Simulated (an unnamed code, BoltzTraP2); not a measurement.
# Strain and the band edges of RbBr

Wanted: volume and shear deformation potentials of RbBr, with elastic constants from the same runs. The cell was relaxed beforehand at this level; its volume lies 11.1 % under that of the starting entry.

Main program and level: unnamed code; DFT LDA, scalar-relativistic, plane waves, PAW.

## Step 1: The starting structure

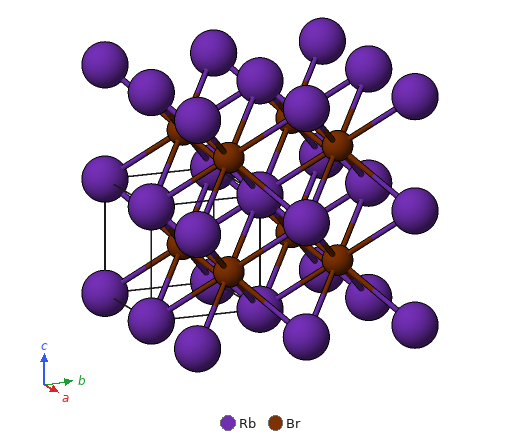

Start, viewed slightly off an axis; rubidium purple, bromine brown. 2×2×2 cells are drawn. Some periodic images of atoms are drawn too.

## Step 2: Tighter thresholds

The runs that follow take small differences, which need a base closer to rest than an ordinary relaxation gives.

The input, input.yaml:

```yaml
crystal:
  lattice:
    - [3.9675089043, 0.0, 0.0]
    - [0.0, 3.9675089043, 0.0]
    - [0.0, 0.0, 3.9675089043]
  atoms:
    - { symbol: Rb, position: [0.0, 0.0, 0.0] }
    - { symbol: Br, position: [0.5, 0.5, 0.5] }
kpoints:
  mp_grid: { grid: [6, 6, 6] }
hamiltonian:
  xc: lda
scf:
  occupations: { method: fixed }
output:
  forces: true
  stress: true
  eigenvalues: true
relax:
  adjacent_minimum: "off"
  f_tol: 0.001
  max_steps: 60
  cell: { stress_tol: 0.01 }
```

On the command line:

```
$ dft run input.yaml --threads 2 --pin off --max-ram 5120MiB --backend cpu --events-out ev --progress --plain --runs-dir out
```

Numbers of over 12 decimals in the logs are rounded to 6 here.

The program printed:

```text
Engine: dft, aarch64-unknown-linux-gnu
Pseudopotentials: kind: paw
Pseudopotential: Rb, paw, valence charge 9, recommended cutoff 420 eV (normal), Rb.paw
Pseudopotential: Br, paw, valence charge 7, recommended cutoff 420 eV (normal), Br.paw
Functional definition: SPW92
  exchange = slater_x
  correlation = pw_c
Crystal: 2 atoms, lattice volume = 62.453 Å³
Basis set: ecut = 420 eV, 1213 PW (Γ)
[...]
--- Relaxed structure (1 steps of the walk, 1 accepted, 1 SCFs on fresh bases) ---
  F+E_penalty+E_count = -5868.12728684 eV   max|allowed force component| = 3.370e-29 eV/Å   (the final SCF, on the basis selected at the relaxed cell)
  cell:  # Å, volume = 62.4531 Å³
    - [3.9675089043, 0.0, 0.0]
    - [0.0, 3.9675089043, 0.0]
    - [0.0, 0.0, 3.9675089043]
  atoms:
    - { symbol: Rb, position: [0.0, 0.0, 0.0] }
    - { symbol: Br, position: [0.500000, 0.500000, 0.500000] }
[key lines of the parts left out:]
SCF converged after 5 iterations
Free energy (F): -5868.127287 eV
Fermi energy:    3.483729 eV
P = ⅓ Tr σ = -0.0028 GPa (-0.028 kbar)
```

It took 1.1 s on 2 threads of Arm Neoverse V2, shared host; peak memory 0.28 GiB; 2 s of CPU time.

Little changed from the start: no atom moved by 0.005 Å and no cell edge by 0.1 %.

This step gave:

* free energy: -5868.1273 eV
* pressure: -0.002774 GPa
* energy per atom: -2934.0636 eV
* volume per atom: 31.23 Å³
* VBM k: 0, -0.5, -0.5
* CBM k: 0, 0, 0
* gap on the ground-state mesh: 4.112 eV
* direct gap on the ground-state mesh: 4.266 eV

## Step 3: Curvature at the band edges

The curvature is taken from levels at small steps around each extremum, in 13 directions and at two step lengths.

input.yaml, the sections that differ from step 2:

```yaml
scf:
  occupations: { method: gaussian, width: 0.01 }
  n_extra_bands: 8
output:
  eigenvalues: true
  eigenstates:
    kpoints:
      - [0.0, 0.0, 0.0]
      - [0.005051589, 0.0, 0.0]
      - [0.0, 0.005051589, 0.0]
      - [0.0, 0.0, 0.005051589]
      - [0.003572013, 0.003572013, 0.0]
      - [0.003572013, -0.003572013, 0.0]
      - [0.003572013, 0.0, 0.003572013]
      - [0.003572013, 0.0, -0.003572013]
      [... 204 more points cut here ...]
checkpoint:
  read: start.run
  write: ck
  compress: false
  write_wavefunctions: false
  write_every: 100000
# crystal, kpoints, hamiltonian: as in step 2
# relax: removed
```

The program printed:

```text
[...]
Crystal: 2 atoms, lattice volume = 62.453 Å³
Basis set: ecut = 420 eV, 1213 PW (Γ)
Bands: 16, of which v1, the nominal top of the filled ones, is band 8 counted from 1 (7 counted from 0)
Symmetry: 48 space group operations
[...]
k-points: 20 of 216
[...]
--- Band table (eV; the first three rows and the last of 20) ---
  k-point 0: bands = [... 4 lower, -5.3607, 3.3292, 3.3292, 3.3292, 7.5954, 8.6333, 8.6333, 13.6230, ... 4 higher]
  k-point 1: bands = [... 4 lower, -5.3411, 2.6821, 3.2934, 3.2934, 8.3503, 8.8629, 9.3855, 13.4693, ... 4 higher]
  k-point 2: bands = [... 4 lower, -5.3015, 1.7388, 3.2184, 3.2184, 9.5063, 9.8030, 10.9264, 13.0148, ... 4 higher]
  k-point 19: bands = [... 4 lower, -5.6881, 1.7815, 1.7815, 1.7815, 11.8743, 11.8743, 11.8743, 13.2702, ... 4 higher]
[key lines of the parts left out:]
SCF converged after 2 iterations
Free energy (F): -5868.127287 eV
Fermi energy:    5.539581 eV
```

Wall time 3.6 s (2 threads); peak memory 0.34 GiB.

Numbers from this step:

```yaml
gap: 4.112 eV
least_direct_gap_at_the_extrema: 4.266 eV
```

Principal masses from central differences at 0.008 and 0.03 1/Å; none where several bands meet, where no mass tensor could be fitted or where the gap at the point is too small for a parabola. Band extrema:

```
      band  point  k1    k2    k3  valleys in the zone  degeneracy  E - E_VBM (eV)  direct gap there (eV)  m1 (m_e)  m2 (m_e)  m3 (m_e)  DOS mass of one valley (m_e)  conductivity mass (m_e)  non-parabolicity (1/eV)
conduction      Γ   0     0     0                    1           1           4.112                  4.266     0.285     0.285     0.285                         0.285                    0.285                        -
conduction      M   0  -0.5  -0.5                    3           1           5.025                  5.025     0.412       0.5       0.5                         0.469                    0.467                        -
   valence      M   0  -0.5  -0.5                    3           1               0                  5.025     0.405      2.91      2.91                          1.51                     0.95                        -
   valence      Γ   0     0     0                    1           3         -0.1545                  4.266         -         -         -                             -                        -                        -
```

The refined gap is 4.112 eV, within a few meV of the value on the ground-state mesh.

## Step 4: Strained cell: uniform, +0.5 %

Uniform scaling of the cell gives the volume potentials and the stiffness against it.

The cell differs from the one that the last finished run ended in (a 3.968 → 3.987 Å, b 3.968 → 3.987 Å, c 3.968 → 3.987 Å).

The input, input.yaml:

```yaml
crystal:
  lattice:
    - [3.9873464488, 0.0, 0.0]
    - [0.0, 3.9873464488, 0.0]
    - [0.0, 0.0, 3.9873464488]
  atoms:
    - { symbol: Rb, position: [0.0, 0.0, 0.0] }
    - { symbol: Br, position: [0.5, 0.5, 0.5] }
kpoints:
  mp_grid: { grid: [6, 6, 6] }
hamiltonian:
  xc: lda
scf:
  occupations: { method: gaussian, width: 0.01 }
  n_extra_bands: 6
output:
  forces: true
  stress: true
  eigenvalues: true
  eigenstates:
    kpoints: [[0.0, 0.0, 0.0], [0.0, 0.5, 0.5], [0.5, 0.0, 0.5], [0.5, 0.5, 0.0]]
  write_potential: true
  volumetric_format: npy
```

The program printed:

```text
[...]
Crystal: 2 atoms, lattice volume = 63.395 Å³
Basis set: ecut = 420 eV, 1237 PW (Γ)
Bands: 14, of which v1, the nominal top of the filled ones, is band 8 counted from 1 (7 counted from 0)
Symmetry: 48 space group operations
[...]
k-points: 20 of 216
[...]
k-point 0: bands = [... 4 lower, -5.5182, 3.1875, 3.1875, 3.1875, 7.3934, 8.5178, 8.5178, 13.4434, ... 2 higher]
  k-point 1: bands = [... 4 lower, -5.4997, 2.5558, 3.1543, 3.1543, 8.1404, 8.7447, 9.2490, 13.2898, ... 2 higher]
  k-point 2: bands = [... 4 lower, -5.4622, 1.6338, 3.0846, 3.0846, 9.3797, 9.5819, 10.7419, 12.8615, ... 2 higher]
  k-point 19: bands = [... 4 lower, -5.8331, 1.6850, 1.6850, 1.6850, 11.6747, 11.6747, 11.6747, 13.0487, ... 2 higher]
[key lines of the parts left out:]
SCF converged after 6 iterations
Free energy (F): -5868.126299 eV
Fermi energy:    5.368325 eV
P = ⅓ Tr σ = -0.3286 GPa (-3.286 kbar)
```

Run time: 0.75 s. Hardware: 2 threads; peak memory 0.27 GiB; 1.4 s of CPU time.

From the run's Fermi level; bands 1 to 8 are filled. Levels at the listed points:

```
 k1   k2   k3  band 6 (eV)  band 7 (eV)  band 8 (eV)  band 9 (eV)  band 10 (eV)  band 11 (eV)
  0    0    0       -2.181       -2.181       -2.181        2.025          3.15          3.15
  0  0.5  0.5       -3.213       -3.213       -2.025        2.998         4.023         5.831
0.5    0  0.5       -3.213       -3.213       -2.025        2.998         4.023         5.831
0.5  0.5    0       -3.213       -3.213       -2.025        2.998         4.023         5.831
```

The pressure is -0.33 GPa.

The run ends at a pressure of -0.33 GPa.

## Step 5: Strained cell: uniform, -0.5 %

The opposite sign, so that central differences cancel the even orders.

The cell differs from the one that the last finished run ended in (a 3.987 → 3.948 Å, b 3.987 → 3.948 Å, c 3.987 → 3.948 Å).

Changes to input.yaml since step 4:

```diff
@@ -2,5 +2,5 @@
   lattice:
-    - [3.9873464488, 0.0, 0.0]
-    - [0.0, 3.9873464488, 0.0]
-    - [0.0, 0.0, 3.9873464488]
+    - [3.9476713598, 0.0, 0.0]
+    - [0.0, 3.9476713598, 0.0]
+    - [0.0, 0.0, 3.9476713598]
   atoms:
```

The program printed:

```text
[...]
Crystal: 2 atoms, lattice volume = 61.521 Å³
Basis set: ecut = 420 eV, 1213 PW (Γ)
Bands: 14, of which v1, the nominal top of the filled ones, is band 8 counted from 1 (7 counted from 0)
Symmetry: 48 space group operations
[...]
k-points: 20 of 216
[...]
k-point 0: bands = [... 4 lower, -5.2006, 3.4744, 3.4744, 3.4744, 7.8029, 8.7507, 8.7507, 13.8057, ... 2 higher]
  k-point 1: bands = [... 4 lower, -5.1800, 2.8116, 3.4359, 3.4359, 8.5651, 8.9832, 9.5252, 13.6519, ... 2 higher]
  k-point 2: bands = [... 4 lower, -5.1380, 1.8465, 3.3553, 3.3553, 9.6351, 10.0286, 11.1150, 13.1708, ... 2 higher]
  k-point 19: bands = [... 4 lower, -5.5411, 1.8800, 1.8800, 1.8800, 12.0783, 12.0783, 12.0783, 13.4964, ... 2 higher]
[key lines of the parts left out:]
SCF converged after 6 iterations
Free energy (F): -5868.126292 eV
Fermi energy:    5.715195 eV
P = ⅓ Tr σ = 0.3505 GPa (3.505 kbar)
```

It took 0.74 s on 2 threads; peak memory 0.27 GiB.

From the run's Fermi level; bands 1 to 8 are filled. Levels at the listed points:

```
 k1   k2   k3  band 6 (eV)  band 7 (eV)  band 8 (eV)  band 9 (eV)  band 10 (eV)  band 11 (eV)
  0    0    0       -2.241       -2.241       -2.241        2.088         3.035         3.035
  0  0.5  0.5       -3.305       -3.305       -2.088        2.939         3.985         5.782
0.5    0  0.5       -3.305       -3.305       -2.088        2.939         3.985         5.782
0.5  0.5    0       -3.305       -3.305       -2.088        2.939         3.985         5.782
```

The pressure is 0.35 GPa.

The run ends at a pressure of 0.35 GPa.

## Step 6: Strained cell: along z, +0.5 %

A stretch along z lowers the symmetry: it can split degenerate edges and shift valleys on the z axis against those on x and y.

The cell differs from the one that the last finished run ended in (a 3.948 → 3.968 Å, b 3.948 → 3.968 Å, c 3.948 → 3.987 Å).

Changes to input.yaml since step 5:

```diff
@@ -2,5 +2,5 @@
   lattice:
-    - [3.9476713598, 0.0, 0.0]
-    - [0.0, 3.9476713598, 0.0]
-    - [0.0, 0.0, 3.9476713598]
+    - [3.9675089043, 0.0, 0.0]
+    - [0.0, 3.9675089043, 0.0]
+    - [0.0, 0.0, 3.9873464488]
   atoms:
```

The program printed:

```text
[...]
Crystal: 2 atoms, lattice volume = 62.765 Å³
Basis set: ecut = 420 eV, 1221 PW (Γ)
Bands: 14, of which v1, the nominal top of the filled ones, is band 8 counted from 1 (7 counted from 0)
Symmetry: 16 space group operations
[...]
k-points: 40 of 216
[...]
k-point 0: bands = [... 4 lower, -5.4109, 3.2630, 3.2911, 3.2911, 7.5273, 8.5843, 8.6053, 13.5465, ... 2 higher]
  k-point 1: bands = [... 4 lower, -5.3922, 2.6288, 3.2555, 3.2555, 8.2821, 8.8319, 9.3156, 13.4069, ... 2 higher]
  k-point 2: bands = [... 4 lower, -5.3542, 1.7024, 3.1812, 3.1812, 9.4654, 9.7283, 10.8313, 12.9563, ... 2 higher]
  k-point 39: bands = [... 4 lower, -5.7272, 1.7459, 1.7459, 1.7559, 11.7883, 11.8170, 11.8170, 13.1613, ... 2 higher]
[key lines of the parts left out:]
SCF converged after 6 iterations
Free energy (F): -5868.127062 eV
Fermi energy:    5.486216 eV
P = ⅓ Tr σ = -0.1141 GPa (-1.141 kbar)
```

Wall time 1.2 s (2 threads); peak memory 0.3 GiB.

From the run's Fermi level; bands 1 to 8 are filled. Levels at the listed points:

```
 k1   k2   k3  band 6 (eV)  band 7 (eV)  band 8 (eV)  band 9 (eV)  band 10 (eV)  band 11 (eV)
  0    0    0       -2.223       -2.195       -2.195        2.041         3.098         3.119
  0  0.5  0.5       -3.254       -3.239       -2.041        2.971         4.021         5.821
0.5    0  0.5       -3.254       -3.239       -2.041        2.971         4.021         5.821
0.5  0.5    0       -3.249       -3.249       -2.066        2.982         3.979         5.775
```

At this level the gap is 4.08 eV on the k-mesh of the self-consistent run, which can miss the band edges.

## Step 7: Strained cell: along z, -0.5 %

The same strain reversed: the difference of the two runs gives the linear term.

The cell differs from the one that the last finished run ended in (c 3.987 → 3.948 Å).

Changes to input.yaml since step 6:

```diff
@@ -4,3 +4,3 @@
     - [0.0, 3.9675089043, 0.0]
-    - [0.0, 0.0, 3.9873464488]
+    - [0.0, 0.0, 3.9476713598]
   atoms:
```

The program printed:

```text
[...]
Crystal: 2 atoms, lattice volume = 62.141 Å³
Basis set: ecut = 420 eV, 1213 PW (Γ)
Bands: 14, of which v1, the nominal top of the filled ones, is band 8 counted from 1 (7 counted from 0)
Symmetry: 16 space group operations
[...]
k-points: 40 of 216
[...]
k-point 0: bands = [... 4 lower, -5.3022, 3.3678, 3.3678, 3.3965, 7.6638, 8.6614, 8.6835, 13.6499, ... 2 higher]
  k-point 1: bands = [... 4 lower, -5.2898, 2.7363, 3.3319, 3.3319, 8.4187, 8.8941, 9.4572, 13.5323, ... 2 higher]
  k-point 2: bands = [... 4 lower, -5.2484, 1.7757, 3.2562, 3.2562, 9.5474, 9.8784, 11.0227, 13.0743, ... 2 higher]
  k-point 39: bands = [... 4 lower, -5.6344, 1.8073, 1.8177, 1.8177, 11.9320, 11.9320, 11.9619, 13.3275, ... 2 higher]
[key lines of the parts left out:]
SCF converged after 6 iterations
Free energy (F): -5868.127070 eV
Fermi energy:    5.606183 eV
P = ⅓ Tr σ = 0.1121 GPa (1.121 kbar)
```

Run time: 1.2 s. Hardware: 2 threads; peak memory 0.3 GiB; 2.2 s of CPU time.

From the run's Fermi level; bands 1 to 8 are filled. Levels at the listed points:

```
 k1   k2   k3  band 6 (eV)  band 7 (eV)  band 8 (eV)  band 9 (eV)  band 10 (eV)  band 11 (eV)
  0    0    0       -2.238       -2.238        -2.21        2.058         3.055         3.077
  0  0.5  0.5       -3.292       -3.276       -2.083        2.954         3.976         5.764
0.5    0  0.5       -3.292       -3.276       -2.083        2.954         3.976         5.764
0.5  0.5    0       -3.281       -3.281       -2.058        2.944         4.019         5.828
```

The run ends at a pressure of 0.11 GPa.

## Step 8: Strained cell: shear along [111], +0.5 %

A shear along [111] gives the trigonal potential and C44.

The cell differs from the one that the last finished run ended in (c 3.948 → 3.968 Å, α 90.0 → 89.4°, β 90.0 → 89.4°, γ 90.0 → 89.4°).

Changes to input.yaml since step 7:

```diff
@@ -2,5 +2,5 @@
   lattice:
-    - [3.9675089043, 0.0, 0.0]
-    - [0.0, 3.9675089043, 0.0]
-    - [0.0, 0.0, 3.9476713598]
+    - [3.9675089043, 0.0198375445, 0.0198375445]
+    - [0.0198375445, 3.9675089043, 0.0198375445]
+    - [0.0198375445, 0.0198375445, 3.9675089043]
   atoms:
```

The program printed:

```text
[...]
Crystal: 2 atoms, lattice volume = 62.448 Å³
Basis set: ecut = 420 eV, 1219 PW (Γ)
Bands: 14, of which v1, the nominal top of the filled ones, is band 8 counted from 1 (7 counted from 0)
Symmetry: 12 space group operations
[...]
k-points: 32 of 216
[...]
k-point 0: bands = [... 4 lower, -5.3526, 3.3284, 3.3284, 3.3326, 7.5960, 8.6345, 8.6345, 13.5811, ... 2 higher]
  k-point 1: bands = [... 4 lower, -5.3369, 2.6827, 3.2879, 3.2997, 8.3509, 8.8643, 9.3866, 13.4521, ... 2 higher]
  k-point 2: bands = [... 4 lower, -5.2979, 1.7394, 3.2036, 3.2333, 9.5083, 9.8031, 10.9262, 13.0111, ... 2 higher]
  k-point 31: bands = [... 4 lower, -5.6835, 1.7758, 1.7848, 1.7848, 11.7706, 11.9293, 11.9293, 13.1653, ... 2 higher]
[key lines of the parts left out:]
SCF converged after 6 iterations
Free energy (F): -5868.126671 eV
Fermi energy:    5.540074 eV
P = ⅓ Tr σ = 0.0081 GPa (0.081 kbar)
```

Elapsed: 1 s, on 2 threads; peak memory 0.29 GiB; 1.9 s of CPU time.

(Continued in part 2 of 2.)

[Launcher and loader lines and one remark on files are left out of these logs.]

[Logs are printed without paths, hosts, clocks, repeated set-up lines and the standing remarks that a program may print on its own settings, such as how far it seeks lower states.]

[Hosts, paths, dates, database ids (printed as entryN), source tags and the programs' standing remarks are cut or masked in the printed files.]
